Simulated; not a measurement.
# GaAs: vibrational heat capacity

GaAs in the cubic space group F4̄3m; a = 5.603 Å. The phonons behind the curve were computed with LDA from force constants that density-functional perturbation theory gave on 4 × 4 × 4 wavevectors (a plane-wave cutoff of 420 eV and 12 × 12 × 12 k-points), at the computed lattice constants.

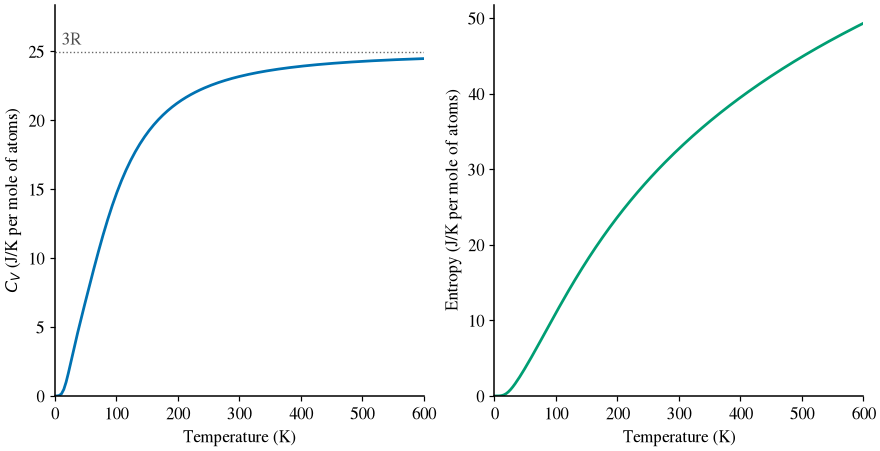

At 300 K the heat capacity is 23.2 J/K per mole of atoms, 93 % of the classical 3R = 24.9. Half of 3R is reached at 84 K and 90 % at 249 K. The highest phonon frequency is 286 cm⁻¹, which corresponds to 411 K: far below that temperature the stiffest modes are hardly excited. The vibrational entropy at 300 K is 32.7 J/K per mole of atoms. All of this is harmonic, at constant volume.

Run time: 14 s on 1 × NVIDIA GB200 with 16 threads of Arm Neoverse V2, shared host (DFPT phonons, LDA, GaAs, 2 atoms, k-mesh 12×12×12, cutoff 420 eV, q-mesh 4×4×4).
